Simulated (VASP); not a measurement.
## Dielectric function of Ba2HN

What does the band structure of Ba2HN give for its optical response? The cell has space group R-3m. The start is a cell from a database of measured crystal structures.

Calculated with VASP 6.6.1; PBE; plane waves and PAW (Ba_sv_GW, N, H), in the first sound run; inputs show where later runs differ.

**1. Set-up**

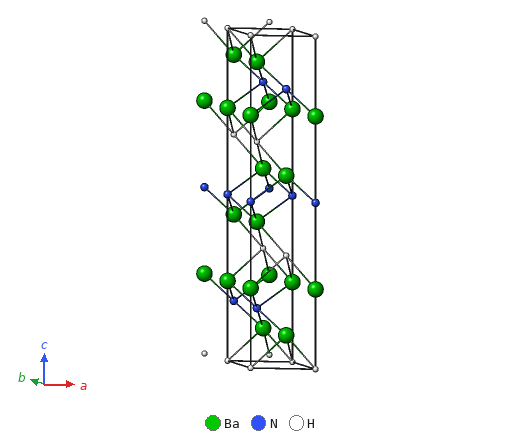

The cell as given, slightly off an axis (barium green, nitrogen blue, hydrogen white). 1×2×1 cells are drawn. This picture shows the conventional cell, with its axes. Bonds to atoms that aren't drawn are left out. Some periodic images of atoms are drawn too.

Coordinates:

```xyz
4
Lattice="2.0130 1.1622 6.8310 -2.0130 1.1622 6.8310 0.0000 -2.3244 6.8310" Properties=species:S:1:pos:R:3 pbc="T T T"
Ba    0.0000    0.0000   15.5739
Ba    0.0000    0.0000    4.9191
N     0.0000    0.0000   10.2465
H     0.0000    0.0000    0.0000
```

**2. Ground state**

The ground state comes first.

Input file INCAR:

```
SYSTEM = Ba2HN
PREC = Accurate
ENCUT = 520
EDIFF = 1E-07
NELM = 100
ISMEAR = 0
SIGMA = 0.05
LREAL = .FALSE.
ALGO = Normal
GGA = PE
NBANDS = 19
LORBIT = 11
LWAVE = .FALSE.
LCHARG = .FALSE.
KPAR = 4
```

Input file POSCAR:

```
Ba2HN
1.0
    2.0130000000      1.1622060919      6.8310000000
   -2.0130000000      1.1622060919      6.8310000000
    0.0000000000     -2.3244121838      6.8310000000
Ba N H
2 1 1
Direct
    0.7599600000      0.7599600000      0.7599600000
    0.2400400000      0.2400400000      0.2400400000
    0.5000000000      0.5000000000      0.5000000000
    0.0000000000      0.0000000000      0.0000000000
```

Input file KPOINTS:

```
Automatic mesh
0
Gamma
7 7 7
0 0 0
```

PAW data sets: Ba_sv_GW, N and H (PBE family, release 64).

On the command line:

```
$ mpirun -np 4 vasp_std
```

Planned after this: spectrum; static response with local fields; spectrum at PBE+SOC. Settings of the main run: PAW datasets (Ba_sv_GW, N, H), PAW release PBE 64, 9×9×9 k-mesh, ENCUT 520 eV, ISMEAR 0, SIGMA 0.05 eV.

Before running: what should come out for the results at each level?

Local fields, and the bands above those summed, take the mean static value from 7.20 to 6.73. Excitons and quasiparticle shifts are absent, so the onset can't be set against measurement and its shape can differ.

* PBE, independent particles: eps xx at zero frequency 7.20, centre of weight of eps2 xx, over the range kept, at 9.31 eV, mesh 9×9×9
* PBE with spin-orbit coupling, independent particles: eps xx at zero frequency 7.21, centre of weight of eps2 xx, over the range kept, at 9.30 eV, mesh 7×7×7
* PBE, with local fields: eps 6.95, 6.95, 6.28

Measured cost of this study's runs, whether or not they are used above (VASP, Ba2HN, 4 atoms, cutoff 520 eV), all on 4 MPI ranks of Intel Xeon 6975P-C (Granite Rapids), shared host:

| run | level | k-mesh | wall time |
| --- | --- | --- | --- |
| SCF | PBE | 7×7×7 | 48 s |
| SCF and optical response | PBE | 9×9×9 | 3.5 min |
| dielectric response | PBE | 9×9×9 | 21 min |
| SCF and optical response | PBE, spin-orbit | 7×7×7 | 13 min |

[Lines on the potential files, build, host, timing and source positions are cut from VASP's logs without a mark.]

[Logs are printed without paths, hosts, clocks, repeated set-up lines and the standing remarks that a program may print on its own settings, such as how far it seeks lower states.]

[Hosts, paths, dates, database ids (printed as entryN), source tags and the programs' standing remarks are cut or masked in the printed files.]
